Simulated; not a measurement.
# Angle-resolved view of the (100) face of CsCl-type SnSb (slab Sn2Sb3)

Aim: the bands that angle-resolved photoemission would see on the (100) face of CsCl-type SnSb (slab Sn2Sb3), and the vacuum level.

Program: an electronic-structure code. Level of theory: DFT, PBEsol, plane-wave PAW, default files, scalar-relativistic, in the first sound run; inputs show where later runs differ. Results are calculated unless marked as measured.

## 1. Set-up

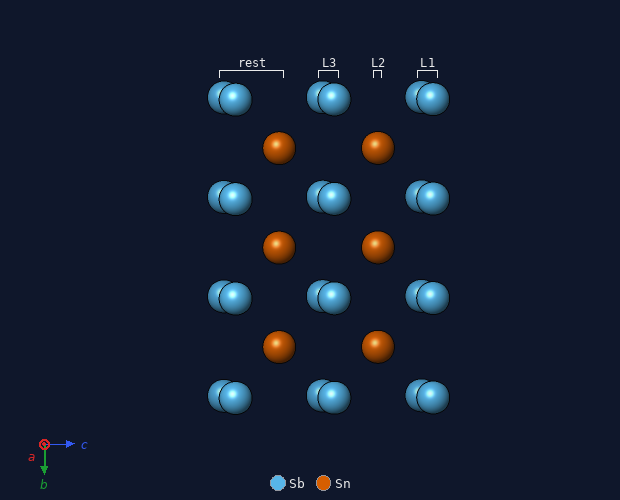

The starting structure, seen from the side, with the c axis across the page (antimony blue, tin orange). 1×3×1 cells are drawn. Some periodic images of atoms are drawn too.

The cell holds 5 atoms: 3 Sb and 2 Sn. Its edges and angles: a = 3.502 Å, b = 3.502 Å, c = 21.004 Å, α = 90.0°, β = 90.0°, γ = 90.0°. It derives from SnSb. How the cell was made: not stoichiometric; both faces alike. Regions: L1, 1 atom (1 Sb); L2, 1 atom (1 Sn); L3, 1 atom (1 Sb); rest, 2 atoms (1 Sn and 1 Sb). Vacuum lies along c.

## 2. Relaxation

Levels and vacuum steps follow bond lengths, so the atoms are relaxed first. 1 atoms are held to stand for the bulk.

Input file input.yaml:

```yaml
crystal:
  lattice:
    - [3.502, 0.0, 0.0]
    - [0.0, 3.502, 0.0]
    - [0.0, 0.0, 21.004]
  atoms:
    - { symbol: Sb, position: [1.0, 1.0, 0.666730147] }
    - { symbol: Sn, position: [0.5, 0.5, 0.583365073] }
    - { symbol: Sb, position: [1.0, 1.0, 0.5] }
    - { symbol: Sn, position: [0.5, 0.5, 0.416634927] }
    - { symbol: Sb, position: [1.0, 1.0, 0.333269853] }
kpoints:
  mp_grid: { grid: [8, 8, 1] }
scf:
  occupations: { method: fermi_dirac, width: 0.05 }
  n_extra_bands: 8
hamiltonian:
  xc: pbesol
  pseudopotentials: { kind: paw }
output:
  forces: true
  write_potential: true
  volumetric_format: []
relax:
  f_tol: 0.03
  max_steps: 45
  constraints: [{ sites: [2] }]
```

On the command line:

```sh
$ dft run input.yaml --threads 4 --pin off --max-ram 8192MiB --backend cpu --events-out ev --progress --plain --runs-dir out
```

Numbers of over 12 decimals in the logs are rounded to 6 here.

Output:

```text
scf.n_extra_bands = 8 over 37 filled bands (N_el = 73.0): the run solves 45 bands
Engine: dft, x86_64-unknown-linux-gnu
Pseudopotentials: kind: paw
Pseudopotential: Sb, paw, valence charge 15, recommended cutoff 420 eV (normal), Sb.paw
Pseudopotential: Sn, paw, valence charge 14, recommended cutoff 420 eV (normal), Sn.paw
Functional definition: PBEsol
  exchange = pbesol_x
  correlation = pbesol_c
Crystal: 5 atoms, lattice volume = 257.593 Å³
Basis set: ecut = 420 eV, 5003 PW (Γ), exchange–correlation on 48×48×288 points (8 copies of the dense FFT grid, shifted against one another)
Bands: 45, of which v1, the nominal top of the filled ones, is band 37 counted from 1 (36 counted from 0)
Symmetry: 16 space group operations
Space group: P4/mmm (ITA 123), of the structure as read, at distance tolerance 6.4e-5 Å
k-points: 15 of 64
Non-local potential: Sb, projectors of the file, l = 0: 2, l = 1: 2, l = 2: 2, l = 3: 2
Non-local potential: Sn, projectors of the file, l = 0: 2, l = 1: 2, l = 2: 2, l = 3: 2
PAW form: soft (Blöchl's): semilocal exchange-correlation on the pseudo side does not see the compensation charge
PAW frozen core: Sb, regenerated for the run's functional, and the local potential with it (the file was generated under x = pbe(κ = 0.804, μ = 0.219515), c = pbe(β = 0.066725))
PAW frozen core: Sn, regenerated for the run's functional, and the local potential with it (the file was generated under x = pbe(κ = 0.804, μ = 0.219515), c = pbe(β = 0.066725))
PAW one-centre angular grid: Sb, 590 points (default); XC on 64 Gauss nodes
PAW one-centre angular grid: Sn, 590 points (default); XC on 64 Gauss nodes
Initial density: superposition of atomic densities (neutral atoms: chi_scale 0, normalization atom), corrected by the library's trained network
Initial wavefunctions: pseudopotential atomic-orbital guess
Functional: x = pbesol(κ = 0.804, μ = 0.123457), c = pbesol(β = 0.046)
SCF iter   1: F=—  HF=-31121.944316 eV  |F-HF|=—  |Δ(HF+E_count)|=         —  Δρ=2.36e-3  dr2=6.82e-2  ethr=1.77e-3  ⟨swp⟩=11.2  Hψ=3357  notcnv=0  defer=1
preconditioner: auto → LDOS  [metal: Δε(μ)=0.067 eV  Ē_g=8.216 eV  σ=0.050 eV  W_gap=0.30  n_scr=50 (ndim 8)  ℏωp=11.1 eV  f_vac=0.497  D(μ)=2.19/eV (n_scr^D=8)  β→1.0]
SCF iter   2: F=—  HF=-31121.935216 eV  |F-HF|=—  |Δ(HF+E_count)|=   9.10e-3  Δρ=1.45e-3  dr2=4.87e-2  ethr=9.35e-5  ⟨swp⟩=3.1  Hψ=1217  notcnv=0  defer=23
SCF iter   3: F=—  HF=-31121.929983 eV  |F-HF|=—  |Δ(HF+E_count)|=   5.23e-3  Δρ=4.20e-4  dr2=2.02e-3  ethr=6.67e-5  ⟨swp⟩=2.7  Hψ=951  notcnv=0  defer=23
SCF iter   4: F=—  HF=-31121.929855 eV  |F-HF|=—  |Δ(HF+E_count)|=   1.27e-4  Δρ=9.07e-5  dr2=2.11e-5  ethr=2.77e-6  ⟨swp⟩=2.1  Hψ=938  notcnv=0  defer=23
iter 5 did not close the SCF: its close was put off for the readings that it lacked (scf_convergence_deferred on its scf_iter line)
SCF iter   5: F=-31121.929848 eV  HF=-31121.929852 eV  |F-HF|=3.41e-6  |Δ(HF+E_count)|=   3.57e-6  Δρ=2.36e-5  dr2=4.64e-6  ethr=2.89e-8  ⟨swp⟩=2.8  Hψ=1213  notcnv=0  defer=23
SCF iter   6: F=-31121.929851 eV  HF=-31121.929852 eV  |F-HF|=2.49e-7  |Δ(HF+E_count)|=   1.81e-8  Δρ=5.53e-6  dr2=3.41e-7  ethr=6.35e-9  ⟨swp⟩=10.2  Hψ=5536  notcnv=0
SCF 1 converged in 6 iterations: F = -31121.929851 eV  dr2 = 3.41e-7
  greatest PAW one-centre occupation: 0.997 electrons in one spin orbital (limit 2), on the Sb atom at site 2 (counted from 0), in its partial waves of l = 2
relax step   1: F+E_penalty+E_count = -31121.92985141 eV  Δ(F+E_penalty+E_count) = +0.000e0 eV  max|allowed force component| = 8.046e-1 eV/Å  Δτ_max = 0.0000 Å  (6 SCF iters, dr2 threshold 2.25e-5 eV, accepted)
Initial density: handed on by an earlier stage of this run
Initial wavefunctions: those handed on with the density
iter 1 solved again at ethr=3.65e-4 eV; its pass at ethr=3.10e-3 eV (dr2=2.66e-1 eV) is discarded
SCF iter   1: F=—  HF=-31122.276249 eV  |F-HF|=—  |Δ(HF+E_count)|=         —  Δρ=4.85e-3  dr2=2.64e-1  ethr=3.65e-4  ⟨swp⟩=1.3  Hψ=2806  notcnv=0  defer=24
preconditioner: auto → LDOS  [metal: Δε(μ)=0.108 eV  Ē_g=8.000 eV  σ=0.050 eV  W_gap=0.49  n_scr=50 (ndim 8)  ℏωp=11.1 eV  f_vac=0.480  D(μ)=1.82/eV (n_scr^D=6)  β→1.0]
SCF iter   2: F=—  HF=-31122.261787 eV  |F-HF|=—  |Δ(HF+E_count)|=   1.45e-2  Δρ=1.87e-3  dr2=1.15e-1  ethr=3.62e-4  ⟨swp⟩=3.1  Hψ=845  notcnv=0  defer=24
SCF iter   3: F=—  HF=-31122.252784 eV  |F-HF|=—  |Δ(HF+E_count)|=   9.00e-3  Δρ=6.17e-4  dr2=6.14e-3  ethr=1.57e-4  ⟨swp⟩=2.4  Hψ=817  notcnv=0  defer=26
SCF iter   4: F=—  HF=-31122.252167 eV  |F-HF|=—  |Δ(HF+E_count)|=   6.17e-4  Δρ=1.98e-4  dr2=1.20e-4  ethr=8.41e-6  ⟨swp⟩=2.2  Hψ=975  notcnv=0  defer=26
SCF iter   5: F=-31122.252133 eV  HF=-31122.252134 eV  |F-HF|=9.51e-7  |Δ(HF+E_count)|=   3.27e-5  Δρ=5.10e-5  dr2=8.14e-6  ethr=5.54e-8  ⟨swp⟩=11.5  Hψ=6245  notcnv=0
SCF 2 converged in 5 iterations: F = -31122.252133 eV  dr2 = 8.14e-6
relax step   2: F+E_penalty+E_count = -31122.25213325 eV  Δ(F+E_penalty+E_count) = -3.223e-1 eV  max|allowed force component| = 5.310e-1 eV/Å  Δτ_max = 0.1949 Å  (5 SCF iters, dr2 threshold 4.05e-5 eV, accepted)
SCF iter   1: F=—  HF=-31122.417469 eV  |F-HF|=—  |Δ(HF+E_count)|=         —  Δρ=4.19e-3  dr2=1.12e-1  ethr=2.70e-3  ⟨swp⟩=6.0  Hψ=1906  notcnv=0  defer=4
preconditioner: auto → LDOS  [metal: Δε(μ)=0.087 eV  Ē_g=7.802 eV  σ=0.050 eV  W_gap=0.41  n_scr=50 (ndim 8)  ℏωp=11.1 eV  f_vac=0.462  D(μ)=2.64/eV (n_scr^D=8)  β→1.0]
SCF iter   2: F=—  HF=-31122.406076 eV  |F-HF|=—  |Δ(HF+E_count)|=   1.14e-2  Δρ=1.35e-3  dr2=4.76e-3  ethr=1.54e-4  ⟨swp⟩=2.9  Hψ=1275  notcnv=0  defer=28
SCF iter   3: F=—  HF=-31122.404959 eV  |F-HF|=—  |Δ(HF+E_count)|=   1.12e-3  Δρ=6.19e-4  dr2=1.71e-3  ethr=6.52e-6  ⟨swp⟩=2.0  Hψ=1196  notcnv=0  defer=28
SCF iter   4: F=—  HF=-31122.404503 eV  |F-HF|=—  |Δ(HF+E_count)|=   4.56e-4  Δρ=1.16e-4  dr2=1.15e-4  ethr=2.34e-6  ⟨swp⟩=2.0  Hψ=1141  notcnv=0  defer=28
SCF iter   5: F=-31122.404481 eV  HF=-31122.404490 eV  |F-HF|=8.74e-6  |Δ(HF+E_count)|=   1.33e-5  Δρ=3.73e-5  dr2=1.04e-5  ethr=2.41e-8  ⟨swp⟩=10.6  Hψ=5886  notcnv=0
SCF 3 converged in 5 iterations: F = -31122.404481 eV  dr2 = 1.04e-5
relax step   3: F+E_penalty+E_count = -31122.40448080 eV  Δ(F+E_penalty+E_count) = -1.523e-1 eV  max|allowed force component| = 1.931e-1 eV/Å  Δτ_max = 0.1957 Å  (5 SCF iters, dr2 threshold 1.76e-5 eV, accepted)
[...]
relax step   4: F+E_penalty+E_count = -31122.44127689 eV  Δ(F+E_penalty+E_count) = -3.680e-2 eV  max|allowed force component| = 1.107e-1 eV/Å  Δτ_max = 0.1060 Å  (6 SCF iters, dr2 threshold 4.93e-6 eV, accepted)
[...]
relax step   5: F+E_penalty+E_count = -31122.48147489 eV  Δ(F+E_penalty+E_count) = -4.020e-2 eV  max|allowed force component| = 9.450e-2 eV/Å  Δτ_max = 0.1955 Å  (6 SCF iters, dr2 threshold 1.62e-6 eV, accepted)
[...]
relax step   6: F+E_penalty+E_count = -31122.48356567 eV  Δ(F+E_penalty+E_count) = -2.091e-3 eV  max|allowed force component| = 2.987e-2 eV/Å  Δτ_max = 0.0305 Å  (4 SCF iters, dr2 threshold 2.93e-6 eV, accepted)
iter 1 solved again at ethr=2.71e-9 eV; its pass at ethr=3.10e-3 eV (dr2=1.98e-6 eV) is discarded
SCF iter   1: F=—  HF=-31122.483569 eV  |F-HF|=—  |Δ(HF+E_count)|=         —  Δρ=2.56e-5  dr2=1.98e-6  ethr=2.71e-9  ⟨swp⟩=1.0  Hψ=1710  notcnv=0  defer=28
preconditioner: auto → LDOS  [metal: Δε(μ)=0.157 eV  Ē_g=7.486 eV  σ=0.050 eV  W_gap=0.46  n_scr=50 (ndim 8)  ℏωp=11.1 eV  f_vac=0.431  D(μ)=2.82/eV (n_scr^D=8)  β→1.0]
SCF iter   2: F=—  HF=-31122.483567 eV  |F-HF|=—  |Δ(HF+E_count)|=   1.82e-6  Δρ=2.10e-5  dr2=2.58e-6  ethr=2.71e-9  ⟨swp⟩=2.0  Hψ=1118  notcnv=0  defer=28
SCF iter   3: F=-31122.483566 eV  HF=-31122.483567 eV  |F-HF|=2.71e-8  |Δ(HF+E_count)|=   5.02e-7  Δρ=2.81e-6  dr2=4.16e-8  ethr=1.37e-10  ⟨swp⟩=8.6  Hψ=4985  notcnv=0
SCF 7 converged in 3 iterations: F = -31122.483566 eV  dr2 = 4.16e-8
relax step   7: F+E_penalty+E_count = -31122.48356648 eV  Δ(F+E_penalty+E_count) = -8.132e-7 eV  max|allowed force component| = 2.970e-2 eV/Å  Δτ_max = 0.0000 Å  (3 SCF iters, accepted)
NSCF: frozen V_eff on 15 k-points
the band table was solved once a step of the walk had ended and its energy, with any forces and stress, was formed, with the checks that follow a solve (3361 applications of the Hamiltonian). They found nothing against the state; the energy, forces and stress were not computed again (output.eigenvalues in the input reference)
WARN: The output density's exchange-correlation potential varies sharply where the density is thin. Do not read a vacuum level from v_tot or v_xc, or from such a field of the output density. On a cell that repeats whose density bears no net charge and no dipole along the vacuum's axis use v_es (v_loc + v_h of the components); under efield.dipole_correction with no amplitude use v_es + v_field, which holds any externa [...]
SCF converged after 3 iterations
Free energy (F): -31122.483566 eV
Harris-Foulkes:  -31122.483567 eV  (|F-HF|=2.71e-8)
Internal energy: -31122.459841 eV  (E = F + TS)
E sigma→0 (E₀):  -31122.471704 eV
Entropy (-TS):   -0.023725 eV (-4.745 meV/atom)
Fermi energy:    3.576777 eV
--- Per-component energies (eV) ---
  E_band       = -1141.165421
  E_kinetic    = 993.617716
  E_local      = -39607.106275  (includes V_loc(G=0)·N_el)
  E_nonlocal   = 1028.551498
  E_hartree    = 19554.344508
  E_xc         = -1171.372394
  E_vxc        = -483.640510  (∫ρ·V_xc dr)
  E_paw        = -21623.041694  (= ΣΔE_a)
  E_vpaw       = -2181.276241  (= ΣTr[D̂ρ^β])
  E_aug_tail   = -0.000006  (compensation charges beyond the density's cutoff)
  E_ewald      = 9700.981556
  E_core_change = 1.565251  (= ΣΔE_core)
  E_smearing   = -0.023725  (= −TS)
  E_closure    = 0.000000  (closes the sum)
  Σ components = -31122.483566   (vs F -31122.483566, Δ=0.00e0)
--- Forces (eV/Å), atoms counted from 1 ---
  atom   1  Sb     0.00000000     0.00000000    -0.02723777
  atom   2  Sn     0.00000000     0.00000000     0.02969703
  atom   3  Sb     0.00000000     0.00000000     0.00000000
  atom   4  Sn     0.00000000     0.00000000    -0.02969703
  atom   5  Sb     0.00000000     0.00000000     0.02723777
  max |Σ_I F_I| component: 0.00e0 eV/Å
--- Band table (eV; the first three rows and the last of 15) ---
  k-point 0: bands = [... 33 lower, 4.0100, 4.5446, 4.5446, 4.9135, 5.5837, 5.5837, 6.8096, 7.5353, ... 4 higher]
  k-point 1: bands = [... 33 lower, 3.4268, 4.2008, 4.2105, 4.7344, 5.4568, 5.7207, 6.8089, 7.6032, ... 4 higher]
  k-point 2: bands = [... 33 lower, 1.8793, 3.8226, 4.2477, 4.7936, 5.2802, 6.0894, 6.2287, 6.8000, ... 4 higher]
  k-point 14: bands = [... 33 lower, -0.2175, 1.0286, 1.0286, 2.4684, 3.2562, 3.7331, 3.7331, 3.7345, ... 4 higher]
--- Relaxed structure (7 steps of the walk, 7 accepted, 0 SCFs on fresh bases) ---
  F+E_penalty+E_count = -31122.48356648 eV   max|allowed force component| = 2.970e-2 eV/Å
  atoms:
    - { symbol: Sb, position: [1.0, 1.0, 0.699878] }
    - { symbol: Sn, position: [0.5, 0.5, 0.608850] }
    - { symbol: Sb, position: [1.0, 1.0, 0.500000] }
    - { symbol: Sn, position: [0.5, 0.5, 0.391150] }
    - { symbol: Sb, position: [1.0, 1.0, 0.300122] }
```

Elapsed: 10 s, on 4 threads of AMD EPYC 7B13 (Zen 3), shared host; peak memory 0.77 GiB.

Step by step:

```
step  energy less that of the first step (eV)  largest force component (eV/Å)
   1                                   0.0000                          0.8046
   2                                  -0.3223                          0.5310
   3                                  -0.4746                          0.1931
   4                                  -0.5114                          0.1107
   5                                  -0.5516                          0.0945
   6                                  -0.5537                          0.0299
   7                                  -0.5537                          0.0297
```

The run keeps the 16 symmetry operations that it works with, so distortions that break them were not tested.

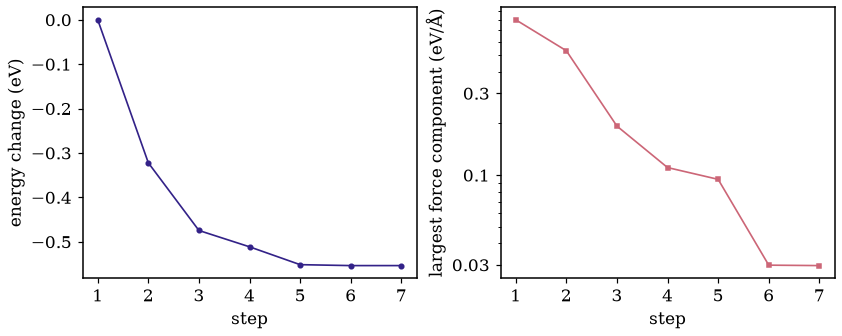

Energy and largest force along the relaxation.

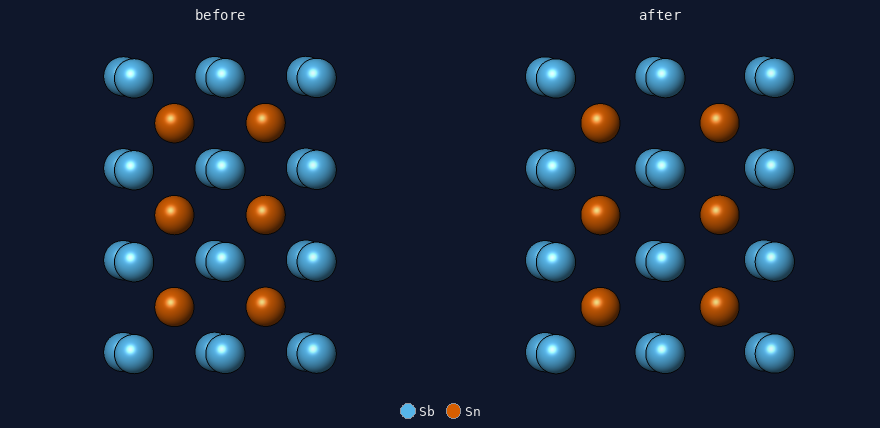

The structure before and after the relaxation, drawn at the same scale.

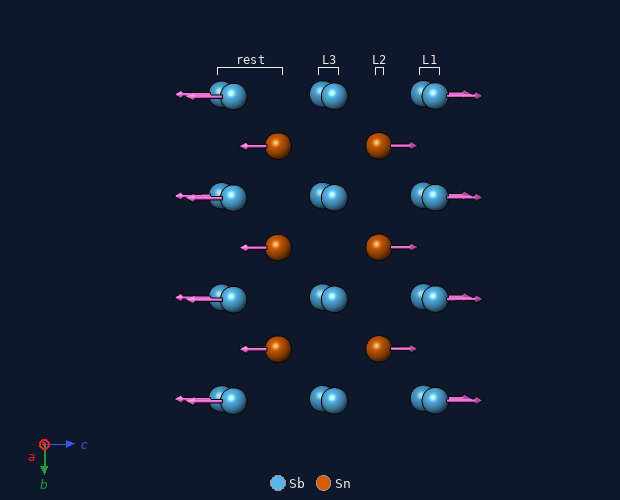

Displacements in the relaxation, exaggerated; the longest in the cell stands for 0.70 Å. 1×3×1 cells are drawn. Some periodic images of atoms are drawn too.

The atoms that moved most (Å):

```
atom     dx     dy      dz  length
 Sb5  0.000  0.000  -0.696   0.696
 Sb1  0.000  0.000   0.696   0.696
 Sn4  0.000  0.000  -0.535   0.535
 Sn2  0.000  0.000   0.535   0.535
```

The relaxed structure:

```xyz
5
Lattice="3.5020 0.0000 0.0000 0.0000 3.5020 0.0000 0.0000 0.0000 21.0040" Properties=species:S:1:pos:R:3
Sb    3.5020    3.5020   14.7002
Sn    1.7510    1.7510   12.7883
Sb    3.5020    3.5020   10.5020
Sn    1.7510    1.7510    8.2157
Sb    3.5020    3.5020    6.3038
```

Numbers from this step:

```yaml
free_energy: -31122.4836 eV
energy_at_zero_smearing: -31122.4717 eV
smearing_term_ts: 0.02373 eV
fermi_energy: 3.577 eV
symmetry_operations: 16
work_function_upper_face: 4.632 eV
work_function_lower_face: 4.632 eV
```

The relaxation ends 111 meV an atom lower, with a largest force component of 0.030 eV/Å on the free atoms.

## 3. Layer-resolved bands, DOS and potential

This is the main run. States are solved along the surface zone's path and weighed by where they lie along the normal, since photoemission sees the top layers.

Input file input.yaml:

```yaml
crystal:
  lattice:
    - [3.502, 0.0, 0.0]
    - [0.0, 3.502, 0.0]
    - [0.0, 0.0, 21.004]
  atoms:
    - { symbol: Sb, position: [1.0, 1.0, 0.6998776601] }
    - { symbol: Sn, position: [0.5, 0.5, 0.6088502194] }
    - { symbol: Sb, position: [1.0, 1.0, 0.5] }
    - { symbol: Sn, position: [0.5, 0.5, 0.3911497806] }
    - { symbol: Sb, position: [1.0, 1.0, 0.3001223399] }
kpoints:
  mp_grid: { grid: [10, 10, 1] }
scf:
  occupations: { method: fermi_dirac, width: 0.05 }
  n_extra_bands: 9
hamiltonian:
  xc: pbesol
  pseudopotentials: { kind: paw }
output:
  forces: true
  write_potential: true
  volumetric_format: []
  efg: { contact_densities: true }
  dos:
    projected: true
    de: 0.05
    e_range: [-30, 12]
    method: { smearing: { sigma: 0.15, scheme: gaussian } }
  eigenstates:
    kpoints:
      - [0.5, 0.5, 0.0]
      - [0.475, 0.475, 0.0]
      - [0.45, 0.45, 0.0]
      - [0.425, 0.425, 0.0]
      - [0.4, 0.4, 0.0]
      - [0.375, 0.375, 0.0]
      # [... 40 more points ...]
      - [0.5, 0.42857143, 0.0]
      - [0.5, 0.46428571, 0.0]
    e_range: [-8.0, 4.0]
    unfold:
      supercell_matrix: [[1, 0, 0], [0, 1, 0], [0, 0, 1]]
      layers:
        axis: 3
        edges: [0.109682, 0.418362, 0.418462, 0.581538, 0.581638, 0.890317]
```

Output:

```text
[...]
Sn, Sb: output.efg is read without spin–orbit coupling, which moves field gradients at and beside such atoms by some per cent and up to a factor of two; PAW files take it under magnetization.noncollinear and magnetization.spin_orbit
[...]
Crystal: 5 atoms, lattice volume = 257.593 Å³
Basis set: ecut = 420 eV, 5003 PW (Γ), exchange–correlation on 48×48×288 points (8 copies of the dense FFT grid, shifted against one another)
Bands: 46, of which v1, the nominal top of the filled ones, is band 37 counted from 1 (36 counted from 0)
Symmetry: 16 space group operations
[...]
k-points: 21 of 100
[...]
SCF iter   1: F=—  HF=-31122.449506 eV  |F-HF|=—  |Δ(HF+E_count)|=         —  Δρ=2.13e-3  dr2=2.96e-2  ethr=1.77e-3  ⟨swp⟩=10.0  Hψ=4469  notcnv=0  defer=10
[...]
SCF iter   7: F=-31122.441018 eV  HF=-31122.441018 eV  |F-HF|=7.01e-9  |Δ(HF+E_count)|=   1.83e-8  Δρ=1.21e-6  dr2=9.10e-9  ethr=1.37e-10  ⟨swp⟩=11.0  Hψ=6529  notcnv=0
SCF 1 converged in 7 iterations: F = -31122.441018 eV  dr2 = 9.10e-9
[...]
NSCF: frozen V_eff on 48 k-points
[...]
SCF converged after 7 iterations
Free energy (F): -31122.441018 eV
[...]
Internal energy: -31122.405854 eV  (E = F + TS)
E sigma→0 (E₀):  -31122.423436 eV
Entropy (-TS):   -0.035164 eV (-7.033 meV/atom)
Fermi energy:    3.580076 eV
[...]
--- Forces (eV/Å), atoms counted from 1 ---
  atom   1  Sb     0.00000000     0.00000000     0.22169544
  atom   2  Sn    -0.00000000     0.00000000    -0.29364980
  atom   3  Sb    -0.00000000     0.00000000     0.00000000
  atom   4  Sn    -0.00000000     0.00000000     0.29364980
  atom   5  Sb     0.00000000     0.00000000    -0.22169544
  max |Σ_I F_I| component: 2.78e-17 eV/Å
--- PAW observables at the nuclei: V_zz in 10²¹ V/m², potentials from the cell's mean, atoms counted from 1 ---
  atom   1  Sb V_zz =   -16.201242   η = 0.0000   by run symmetry: allowed
            electrostatic potential = -8402.460855 V   contact ρ = 1348206.313010 e/Å³
  atom   2  Sn V_zz =    -1.107529   η = 0.0000   by run symmetry: allowed
            electrostatic potential = -8165.905936 V   contact ρ = 1234659.920549 e/Å³
  atom   3  Sb V_zz =    -9.829518   η = 0.0000   by run symmetry: allowed
            electrostatic potential = -8402.366660 V   contact ρ = 1348210.872709 e/Å³
  atom   4  Sn V_zz =    -1.107529   η = 0.0000   by run symmetry: allowed
            electrostatic potential = -8165.905936 V   contact ρ = 1234659.920549 e/Å³
  atom   5  Sb V_zz =   -16.201242   η = 0.0000   by run symmetry: allowed
            electrostatic potential = -8402.460855 V   contact ρ = 1348206.313010 e/Å³
--- Band table (eV; the first three rows and the last of 21) ---
  k-point 0: bands = [... 33 lower, 4.0050, 4.5024, 4.5024, 4.9004, 5.5765, 5.5765, 6.7795, 7.5342, ... 5 higher]
  k-point 1: bands = [... 33 lower, 3.6361, 4.1337, 4.4260, 4.6241, 5.4836, 5.6648, 7.0825, 7.4468, ... 5 higher]
  k-point 2: bands = [... 33 lower, 2.1977, 4.1603, 4.5129, 4.6115, 4.9797, 5.9130, 6.6255, 6.9428, ... 5 higher]
  k-point 20: bands = [... 33 lower, -0.2560, 1.0210, 1.0210, 2.4914, 3.2474, 3.6978, 3.7275, 3.7275, ... 5 higher]
```

The job ended after 8.7 s (4 threads; peak memory 0.89 GiB; 32 s of CPU time).

This step gave:

* free energy: -31122.4410 eV
* energy at zero smearing: -31122.4234 eV
* smearing term TS: 0.03516 eV
* Fermi energy: 3.580 eV
* zero of energy: Fermi level
* share of occupied states in no projected shell: 0.0034 of the occupied states in the window
* DOS at the Fermi level: 4.193 states/eV/cell
* work function, upper face: 4.637 eV
* work function, lower face: 4.637 eV

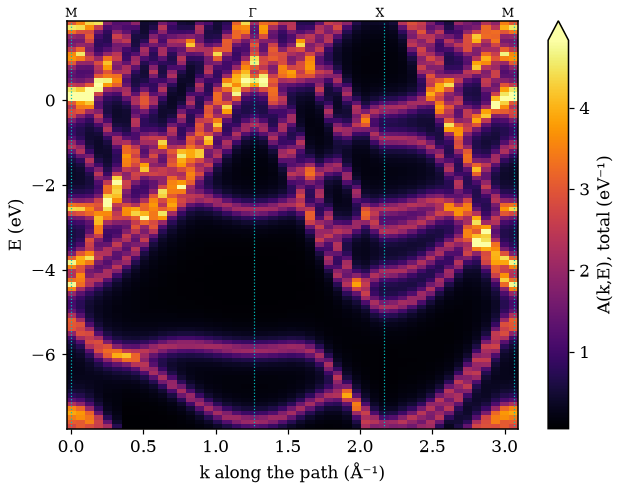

A(k,E), total over k along the path and E. Zero: Fermi level.

(Continued in part 2 of 4.)

[Logs are printed without paths, hosts, clocks, repeated set-up lines and the standing remarks that a program may print on its own settings, such as how far it seeks lower states.]

[Hosts, paths, dates, database ids (printed as entryN), source tags and the programs' standing remarks are cut or masked in the printed files.]

[Maps of the electrostatic potential energy from the program leave out the sawtooth potential of an applied field or a dipole correction, so their vacuum need not be flat; work functions include it.]
